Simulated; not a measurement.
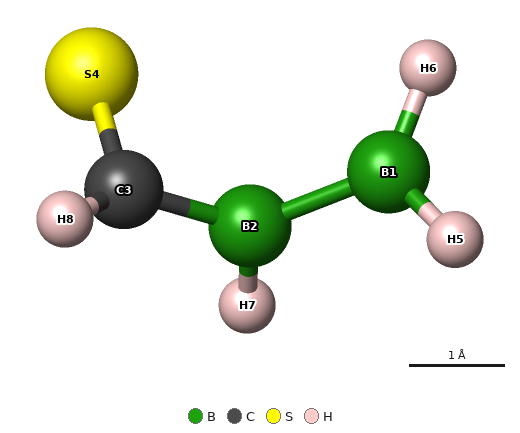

The input geometry (ball-and-stick view, seen at a tilt; atoms are numbered from 1 in the order of the input).

Single-point calculation, with input and output: CH4B2S

The run: single-point calculation of CH4B2S. Method and program: RKS PBE0-D4/def2-TZVPP.

The geometry comes from this level: PBE0-D4/def2-TZVP.

### Log
```
Functional definition: PBE0
  name "PBE0"
  cite "Adamo & Barone, J. Chem. Phys. 110, 6158 (1999) doi:10.1063/1.478522"
  cite "Perdew, Burke & Ernzerhof, Phys. Rev. Lett. 77, 3865 (1996) doi:10.1103/PhysRevLett.77.3865"
  parent pbe
  parameter a = 0.25
  parameter kappa = 0.804
  parameter beta = 0.06672455060314922
  exchange = (1 - a)*pbe_x(kappa = kappa, mu = beta*pi^2/3) + a*exact_x
  correlation = pbe_c(beta = beta)
1069 factors; their error is unknown
mean field evaluation 1: about -13273.4774 eV, gradient 5.5e1 eV
mean field evaluation 2: about -13258.4550 eV, gradient 8.9e1 eV
mean field evaluation 4: about -13281.7637 eV, gradient 3.9e0 eV
mean field evaluation 8: about -13281.8011 eV, gradient 1.2e-1 eV
mean field evaluation 16: about -13281.8025 eV, gradient 2.7e-4 eV
mean field -13281.80245920 eV, -488.0972376467 hartree, gradient 5.0e-5 eV, S^2 0.000000; 0 other end points of the search recorded, 0 dependent functions left out
reference -13281.80249091 eV, -488.0972388117 hartree; 18, 18 occupied and 173, 173 virtual orbitals, 1069 factors
Total energy: -13281.93427134 eV, -488.1020816535 hartree
```

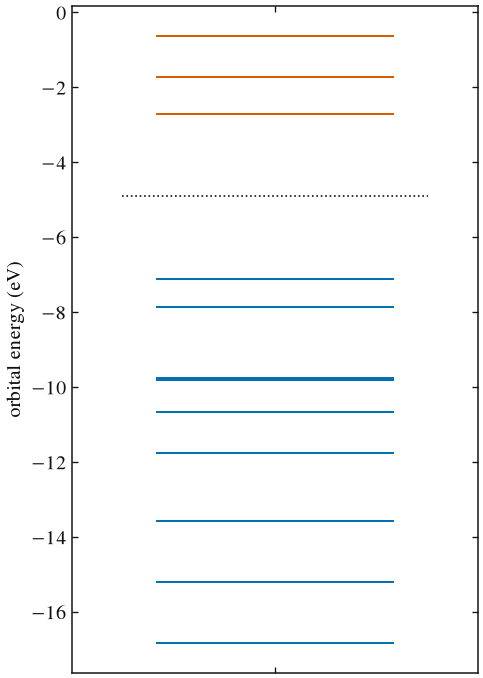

Orbital energies near the frontier; the dotted line parts filled from empty levels, and levels within 0.02 eV of each other stand side by side. Highest filled −7.13 eV, lowest empty −2.71 eV, 4.42 eV apart.

The run was set up as follows.

### Input
```yaml
crystal:
  periodic: [false, false, false]
  atoms:
    - {symbol: B, position_ang: [-0.484021, 1.252318, -0.453149]}
    - {symbol: B, position_ang: [-0.319470, -0.383131, -0.235287]}
    - {symbol: C, position_ang: [0.889026, -1.021117, 0.433112]}
    - {symbol: S, position_ang: [0.254672, -1.099546, 1.923648]}
    - {symbol: H, position_ang: [-0.286448, 1.722807, -1.540258]}
    - {symbol: H, position_ang: [-0.805871, 2.006222, 0.419132]}
    - {symbol: H, position_ang: [-1.137266, -1.130487, -0.704809]}
    - {symbol: H, position_ang: [1.889375, -1.347067, 0.157609]}
basis:
  gaussian: {orbitals: def2-TZVPP}
hamiltonian: {xc: pbe0, dispersion: d4}
output: {orbitals: {seedname: orbitals}}
```

Command:
```bash
dft run in.yaml --threads 2 --pin off --events-out ev --progress --plain --max-ram 4352MiB
```

### Results in brief

- outcome: converged
- total energy: −13281.9343 eV
- mean-field energy: −13281.8025 eV
- dispersion energy: −0.1318 eV
- SCF solution under orbital rotations: stable
- HOMO: −7.13 eV
- LUMO: −2.71 eV
- hardware: 2 threads of Arm Neoverse V1, 23 GiB of memory available, shared host
- wall time: 2.8 s (CPU time 5.3 s)
- peak memory: 0.33 GiB
